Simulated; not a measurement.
## Single-point calculation of AlCu$_{3}$

- system: AlCu$_{3}$ (4 atoms in the cell)
- method: DFT, r2SCAN, plane waves, PAW, no spin polarisation

The structure derives from a Materials Project entry.

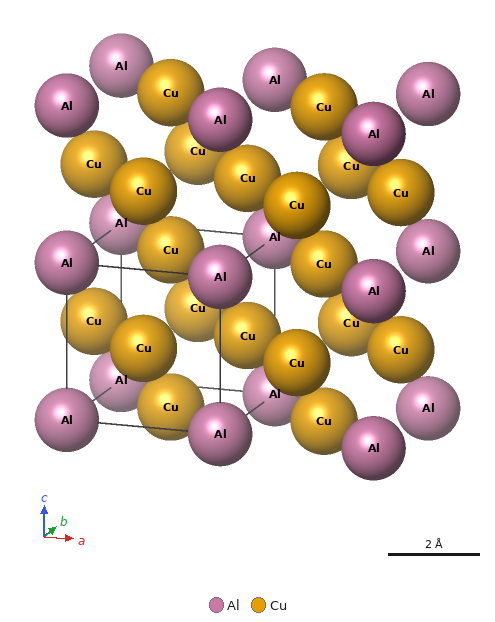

**Figure 1.** The input geometry (spheres-only view of the cell of the calculation, repeated 2 × 1 × 2, seen slightly off an axis).

Summary:

- outcome: converged
- space group (tolerance 0.01 Å): Pm-3m (221)
- electrons treated: 60
- free energy: −20434.8657 eV
- Fermi energy: 15.796 eV
- gap on the k-point mesh: none (metallic)
- pressure: 4.96 GPa
- largest force (length of the vector): under 0.001 eV/Å
- hardware: 1 thread of Arm Neoverse V1, 24 GiB of memory available, shared host
- wall time: 68 s
- peak memory: 0.47 GiB

Remarks:

Settings chosen away from the usual ones: scf.mixing.algorithm set to anderson; scf.mixing.beta set to 0.05; scf.initial_density.chi_scale set to 0.0.

Input:
```yaml
crystal:
  lattice:
    - [3.6050277972, 0.0, 0.0]
    - [0.0, 3.6050277972, 0.0]
    - [0.0, 0.0, 3.6050277972]
  atoms:
    - { symbol: Al, position: [0.0, 0.0, 0.0] }
    - { symbol: Cu, position: [0.5, 0.5, 0.0] }
    - { symbol: Cu, position: [0.5, 0.0, 0.5] }
    - { symbol: Cu, position: [0.0, 0.5, 0.5] }
basis:
  ecutwfc: 500
kpoints:
  mp_grid: { grid: [12, 12, 12] }
hamiltonian:
  xc: r2scan
scf:
  occupations: { method: gaussian, width: 0.1 }
  mixing: { algorithm: anderson, beta: 0.05 }
  initial_density: { chi_scale: 0.0 }
output:
  forces: true
  eigenvalues: true
  stress: true
```

Launch command:
```bash
dft run input.yaml --threads 1 --pin off --max-ram 2560MiB --backend cpu --events-out ev --progress --plain --runs-dir out
```

Output:
```
Engine: dft, aarch64-unknown-linux-gnu
Pseudopotentials: kind: paw
Pseudopotential: Al, paw, valence charge 3, recommended cutoff 500 eV (meta_gga), Al.paw
Pseudopotential: Cu, paw, valence charge 19, recommended cutoff 500 eV (meta_gga), Cu.paw
Functional definition: r2SCAN
  parameter k0 = 0.174
  parameter k1 = 0.065
  parameter a1 = 4.9479
  exchange = r2scan_x(k0 = k0, k1 = k1, a1 = a1)
  correlation = r2scan_c
Crystal: 4 atoms, lattice volume = 46.852 Å³
Basis set: ecut = 500 eV, 1213 PW (Γ), exchange–correlation on 108×108×108 points (64 copies of the dense FFT grid, shifted against one another)
Bands: 36, of which v1, the nominal top of the filled ones, is band 30 counted from 1 (29 counted from 0)
Symmetry: 48 space group operations
Space group: Pm-3m (ITA 221), of the structure as read, at distance tolerance 3.6e-5 Å
k-points: 84 of 1728
Non-local potential: Al, projectors of the file, l = 0: 2, l = 1: 2, l = 2: 1
Non-local potential: Cu, projectors of the file, l = 0: 3, l = 1: 2, l = 2: 3, l = 3: 1
PAW form: soft (Blöchl's): semilocal exchange-correlation on the pseudo side does not see the compensation charge
PAW frozen core: Al, regenerated for the run's functional (the file was generated under x = pbe(κ = 0.804, μ = 0.2195149727645171), c = pbe(β = 0.06672455060314922))
PAW frozen core: Cu, regenerated for the run's functional (the file was generated under x = pbe(κ = 0.804, μ = 0.2195149727645171), c = pbe(β = 0.06672455060314922))
PAW one-centre angular grid: Al, 302 points (default); XC on 160 Gauss nodes
PAW one-centre angular grid: Cu, 590 points (default); XC on 160 Gauss nodes
Initial density: superposition of atomic densities (chi_scale 0, normalization cell)
Initial wavefunctions: pseudopotential atomic-orbital guess
Functional: x = r2scan, c = r2scan; τ floored in thin density (d = 2e-4 eV/Å³)
SCF iter   1: F=—  HF=-20437.644498 eV  |F-HF|=—  |Δ(HF+E_count)|=         —  Δρ=2.38e-1  dr2=1.78e1  dr2_τ=5.20e-2  ethr=3.10e-3  ⟨swp⟩=5.0  Hψ=10288  notcnv=0  defer=4
preconditioner: auto → Kerker (q_TF=auto, 2.843 Å⁻¹)  [metal: Δε(μ)=0.047 eV  Ē_g=8.512 eV  σ=0.100 eV  W_gap=0.25  n_scr=18 (ndim 8)  ℏωp=32.5 eV  f_vac=0.000  D(μ)=1.49/eV (n_scr^D=6)]
SCF iter   2: F=—  HF=-20436.405491 eV  |F-HF|=—  |Δ(HF+E_count)|=    1.24e0  Δρ=1.94e-1  dr2=1.22e1  dr2_τ=2.38e-1  ethr=3.10e-3  ⟨swp⟩=2.0  Hψ=4065  notcnv=0  defer=113  κ⁻¹=1.0e0(r=1)
SCF iter   3: F=—  HF=-20435.353642 eV  |F-HF|=—  |Δ(HF+E_count)|=    1.05e0  Δρ=8.60e-2  dr2=2.84e0  dr2_τ=2.69e-2  ethr=3.10e-3  ⟨swp⟩=2.6  Hψ=4755  notcnv=0  defer=113  κ⁻¹=9.6e-3(r=2)
SCF iter   4: F=—  HF=-20435.227482 eV  |F-HF|=—  |Δ(HF+E_count)|=   1.26e-1  Δρ=3.19e-2  dr2=2.64e-1  dr2_τ=8.36e-3  ethr=3.10e-3  ⟨swp⟩=2.0  Hψ=5242  notcnv=0  defer=113  κ⁻¹=1.8e-5(r=3)
SCF iter   5: F=—  HF=-20435.010831 eV  |F-HF|=—  |Δ(HF+E_count)|=   2.17e-1  Δρ=3.67e-2  dr2=1.82e-1  dr2_τ=5.82e-3  ethr=4.40e-4  ⟨swp⟩=2.0  Hψ=3509  notcnv=0  defer=113  κ⁻¹=7.8e-6(r=4)
SCF iter   6: F=—  HF=-20434.806448 eV  |F-HF|=—  |Δ(HF+E_count)|=   2.04e-1  Δρ=1.17e-2  dr2=3.08e-2  dr2_τ=4.91e-4  ethr=3.04e-4  ⟨swp⟩=2.5  Hψ=6139  notcnv=0  defer=36  κ⁻¹=3.6e-6(r=5)
automatic band count: iteration 6 solves 35 bands in place of 36: the levels show a gap, and the empty bands left out lie too high to hold charge; the band table lists the bands solved (type scf.n_extra_bands for more)
SCF iter   7: F=—  HF=-20434.869102 eV  |F-HF|=—  |Δ(HF+E_count)|=   6.27e-2  Δρ=7.57e-3  dr2=1.44e-2  dr2_τ=4.83e-4  ethr=5.13e-5  ⟨swp⟩=5.1  Hψ=7622  notcnv=0  defer=89  κ⁻¹=7.7e-7(r=6)
automatic band count: iteration 7 solves 36 bands in place of 35: the levels no longer show a gap clear of their residuals, so the SCF keeps every band
SCF iter   8: F=—  HF=-20434.884262 eV  |F-HF|=—  |Δ(HF+E_count)|=   1.52e-2  Δρ=7.05e-3  dr2=1.35e-2  dr2_τ=3.65e-4  ethr=2.40e-5  ⟨swp⟩=1.0  Hψ=3696  notcnv=0  defer=89  κ⁻¹=2.4e-7(r=7)
SCF iter   9: F=—  HF=-20434.907436 eV  |F-HF|=—  |Δ(HF+E_count)|=   2.32e-2  Δρ=2.94e-3  dr2=3.83e-3  dr2_τ=1.36e-4  ethr=2.24e-5  ⟨swp⟩=2.0  Hψ=5776  notcnv=0  defer=91  κ⁻¹=2.1e-8(r=7)
SCF iter  10: F=—  HF=-20434.887598 eV  |F-HF|=—  |Δ(HF+E_count)|=   1.98e-2  Δρ=5.58e-3  dr2=1.15e-2  dr2_τ=9.36e-5  ethr=6.39e-6  ⟨swp⟩=2.0  Hψ=5759  notcnv=0  defer=92  κ⁻¹=1.9e-7(r=7)
SCF iter  11: F=—  HF=-20434.869091 eV  |F-HF|=—  |Δ(HF+E_count)|=   1.85e-2  Δρ=1.09e-3  dr2=5.30e-4  dr2_τ=8.82e-6  ethr=6.39e-6  ⟨swp⟩=2.0  Hψ=5817  notcnv=0  defer=92  κ⁻¹=1.6e-6(r=7)
SCF iter  12: F=—  HF=-20434.873748 eV  |F-HF|=—  |Δ(HF+E_count)|=   4.66e-3  Δρ=1.54e-3  dr2=5.79e-4  dr2_τ=1.81e-5  ethr=8.84e-7  ⟨swp⟩=2.0  Hψ=4432  notcnv=0  defer=91  κ⁻¹=1.0e-6(r=7)
SCF iter  13: F=—  HF=-20434.872801 eV  |F-HF|=—  |Δ(HF+E_count)|=   9.47e-4  Δρ=1.25e-3  dr2=3.73e-4  dr2_τ=1.55e-5  ethr=8.84e-7  ⟨swp⟩=1.0  Hψ=3012  notcnv=0  defer=96  κ⁻¹=3.2e-6(r=7)
SCF iter  14: F=—  HF=-20434.865708 eV  |F-HF|=—  |Δ(HF+E_count)|=   7.09e-3  Δρ=2.95e-4  dr2=2.14e-5  dr2_τ=4.87e-7  ethr=6.22e-7  ⟨swp⟩=2.2  Hψ=5827  notcnv=0  defer=96  κ⁻¹=9.3e-8(r=7)
SCF iter  15: F=—  HF=-20434.865693 eV  |F-HF|=—  |Δ(HF+E_count)|=   1.46e-5  Δρ=1.66e-4  dr2=3.42e-6  dr2_τ=3.86e-7  ethr=3.56e-8  ⟨swp⟩=2.0  Hψ=4366  notcnv=0  defer=96  κ⁻¹=9.0e-7(r=7)
SCF iter  16: F=—  HF=-20434.865695 eV  |F-HF|=—  |Δ(HF+E_count)|=   2.09e-6  Δρ=1.53e-4  dr2=2.83e-6  dr2_τ=3.40e-7  ethr=5.70e-9  ⟨swp⟩=1.0  Hψ=2911  notcnv=0  defer=96  κ⁻¹=1.3e-6(r=7)
SCF iter  17: F=—  HF=-20434.865663 eV  |F-HF|=—  |Δ(HF+E_count)|=   3.23e-5  Δρ=7.70e-5  dr2=8.64e-7  dr2_τ=9.24e-8  ethr=4.71e-9  ⟨swp⟩=2.0  Hψ=5445  notcnv=0  defer=96  κ⁻¹=2.6e-8(r=7)
SCF iter  18: F=—  HF=-20434.865683 eV  |F-HF|=—  |Δ(HF+E_count)|=   1.95e-5  Δρ=6.04e-5  dr2=5.53e-7  dr2_τ=4.16e-8  ethr=1.44e-9  ⟨swp⟩=2.1  Hψ=5472  notcnv=0  defer=96  κ⁻¹=4.9e-7(r=7)
SCF iter  19: F=—  HF=-20434.865681 eV  |F-HF|=—  |Δ(HF+E_count)|=   1.24e-6  Δρ=3.33e-5  dr2=2.15e-7  dr2_τ=1.15e-8  ethr=9.22e-10  ⟨swp⟩=2.0  Hψ=4753  notcnv=0  defer=97  κ⁻¹=5.1e-7(r=7)
SCF iter  20: F=—  HF=-20434.865684 eV  |F-HF|=—  |Δ(HF+E_count)|=   2.09e-6  Δρ=3.15e-5  dr2=2.57e-7  dr2_τ=9.28e-9  ethr=1.67e-10  ⟨swp⟩=8.2  Hψ=12927  notcnv=0  κ⁻¹=2.8e-7(r=7)
SCF iter  21: F=—  HF=-20434.865683 eV  |F-HF|=—  |Δ(HF+E_count)|=   1.78e-7  Δρ=2.63e-5  dr2=2.21e-7  dr2_τ=1.06e-8  ethr=3.58e-10  ⟨swp⟩=2.0  Hψ=5441  notcnv=0  κ⁻¹=1.4e-6(r=7)
SCF iter  22: F=—  HF=-20434.865679 eV  |F-HF|=—  |Δ(HF+E_count)|=   3.92e-6  Δρ=1.44e-5  dr2=5.98e-8  dr2_τ=4.36e-9  ethr=1.67e-10  ⟨swp⟩=3.9  Hψ=13076  notcnv=0  κ⁻¹=8.6e-5(r=7)
SCF iter  23: F=—  HF=-20434.865678 eV  |F-HF|=—  |Δ(HF+E_count)|=   1.28e-6  Δρ=1.08e-5  dr2=2.31e-8  dr2_τ=1.69e-9  ethr=9.97e-11  ⟨swp⟩=5.2  Hψ=12661  notcnv=0  κ⁻¹=1.8e-4(r=7)
SCF iter  24: F=—  HF=-20434.865678 eV  |F-HF|=—  |Δ(HF+E_count)|=   2.07e-7  Δρ=7.83e-6  dr2=7.44e-9  dr2_τ=1.24e-9  ethr=3.85e-11  ⟨swp⟩=5.0  Hψ=11560  notcnv=0  κ⁻¹=1.0e-4(r=7)
SCF iter  25: F=—  HF=-20434.865678 eV  |F-HF|=—  |Δ(HF+E_count)|=   3.92e-8  Δρ=6.19e-6  dr2=4.91e-9  dr2_τ=6.97e-10  ethr=1.24e-11  ⟨swp⟩=4.0  Hψ=9387  notcnv=0  κ⁻¹=9.0e-6(r=7)
SCF iter  26: F=—  HF=-20434.865678 eV  |F-HF|=—  |Δ(HF+E_count)|=   1.68e-8  Δρ=5.68e-6  dr2=4.24e-9  dr2_τ=4.90e-10  ethr=8.19e-12  ⟨swp⟩=4.9  Hψ=10923  notcnv=0  κ⁻¹=1.8e-5(r=7)
SCF iter  27: F=-20434.865678 eV  HF=-20434.865678 eV  |F-HF|=8.93e-8  |Δ(HF+E_count)|=   6.24e-8  Δρ=5.03e-6  dr2=3.07e-9  dr2_τ=3.13e-10  ethr=7.07e-12  ⟨swp⟩=3.9  Hψ=9450  notcnv=0
SCF 1 converged in 27 iterations: F = -20434.865678 eV  dr2 = 3.07e-9
  greatest PAW one-centre occupation: 1.000 electrons in one spin orbital (limit 2), on the Cu atom at site 3 (counted from 0), in its partial waves of l = 0
```

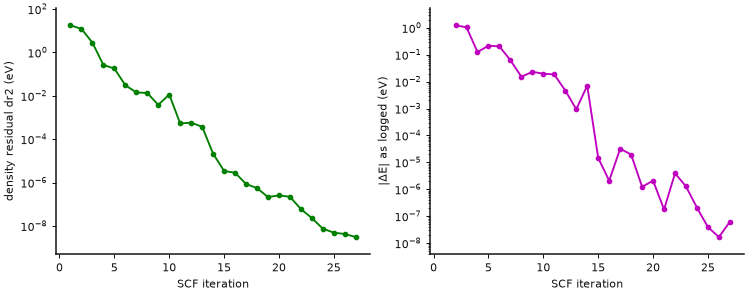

**Figure 2.** Convergence of the self-consistent field: density residual dr2 and size of the energy change against the SCF iteration. The residual comes down, with one marked jump up, by a factor of about 3, at step 10.

```
SCF converged after 27 iterations
Stability not checked: this state was not tested for a lower state beside it, because the mixer in use, unlike msr1, does not test its closes by its own steps (another_mixer; see scf.mixing.algorithm and scf.lower_state_search)
Free energy (F): -20434.865678 eV
Harris-Foulkes:  -20434.865678 eV  (|F-HF|=8.93e-8)
Internal energy: -20434.860611 eV  (E = F + TS)
E sigma→0 (E₀):  -20434.863145 eV
Entropy (-TS):   -0.005067 eV (-1.267 meV/atom)
Fermi energy:    15.796175 eV
--- Per-component energies (eV) ---
  E_band       = -1207.202304
  E_kinetic    = 926.029914
  E_local      = -13826.367042  (includes V_loc(G=0)·N_el)
  E_nonlocal   = 1189.483091
  E_hartree    = 6176.038003
  E_xc         = -291.355078
  E_vxc        = -410.793165  (∫ρ·V_xc dr)
  E_paw        = -5502.082318  (= ΣΔE_a)
  E_vpaw       = -1466.653540  (= ΣTr[D̂ρ^β])
  E_aug_tail   = 0.000417  (compensation charges beyond the density's cutoff)
  E_vtau       = 29.024640  (kinetic-family band-sum trace: ∫τ·v_τ [+ j·A + Jᵃ·Aᵃ] dr)
  E_ewald      = -9105.644165
  E_core_change = -0.963432  (= ΣΔE_core)
  E_smearing   = -0.005067  (= −TS)
  E_closure    = 0.000000  (closes the sum)
  Σ components = -20434.865678   (vs F -20434.865678, Δ=0.00e0)
--- Forces (eV/Å), atoms counted from 1 ---
  atom   1  Al     0.00000000     0.00000000    -0.00000000
  atom   2  Cu     0.00000000    -0.00000000     0.00000000
  atom   3  Cu    -0.00000000    -0.00000000     0.00000000
  atom   4  Cu     0.00000000     0.00000000    -0.00000000
  max |Σ_I F_I| component: 1.50e-28 eV/Å
--- Stress (GPa, compression-positive) ---
        4.955151       0.000000       0.000000
        0.000000       4.955151       0.000000
        0.000000       0.000000       4.955151
  P = ⅓ Tr σ = 4.9552 GPa (49.552 kbar)
--- Band table (eV; the first three rows and the last of 84) ---
  k-point 0: bands = ["-101.2838", "-101.2693", "-101.2693", "-57.1432", "-57.1432", "-57.1432", "-57.1207", "-57.1207", "-57.1207", "-57.0040", "-57.0040", "-57.0040", "4.3833", "10.0530", "10.6497", "10.6497", "10.9815", "10.9815", "10.9815", "12.5084", "12.5084", "12.5084", "13.1463", "13.1463", "13.4002", "13.6847", "13.6847", "13.6847", "15.4522", "15.4522", "15.4522", "20.4913", "20.4913", "21.5660", "27.2085", "27.2085"]
  k-point 1: bands = ["-101.2836", "-101.2695", "-101.2693", "-57.1427", "-57.1427", "-57.1426", "-57.1209", "-57.1209", "-57.1208", "-57.0047", "-57.0043", "-57.0043", "4.4697", "10.0767", "10.6097", "10.6963", "10.9933", "10.9933", "10.9990", "12.4805", "12.4805", "12.4905", "13.1128", "13.1471", "13.3759", "13.5594", "13.5594", "13.6848", "14.9838", "15.6763", "15.6763", "20.5031", "20.8621", "21.8857", "26.6292", "26.6292"]
  k-point 2: bands = ["-101.2829", "-101.2701", "-101.2693", "-57.1412", "-57.1412", "-57.1407", "-57.1215", "-57.1215", "-57.1209", "-57.0068", "-57.0052", "-57.0052", "4.7275", "10.1026", "10.4950", "10.8305", "11.0275", "11.0275", "11.0491", "12.4025", "12.4025", "12.4393", "13.0083", "13.1470", "13.3042", "13.3042", "13.3059", "13.6850", "14.0558", "16.2270", "16.2270", "20.5385", "21.2261", "23.1364", "25.2321", "25.2321"]
  k-point 83: bands = ["-101.2741", "-101.2741", "-101.2741", "-57.1594", "-57.1594", "-57.1594", "-57.0940", "-57.0940", "-57.0940", "-57.0806", "-56.9838", "-56.9838", "8.9749", "10.3959", "10.3959", "10.3959", "11.9668", "11.9668", "11.9668", "12.5249", "12.5249", "12.5249", "12.5695", "12.5695", "12.5695", "12.7381", "12.7381", "13.4915", "13.4915", "13.4915", "14.2141", "17.5270", "17.8043", "17.8043", "17.8043", "33.5145"]
```
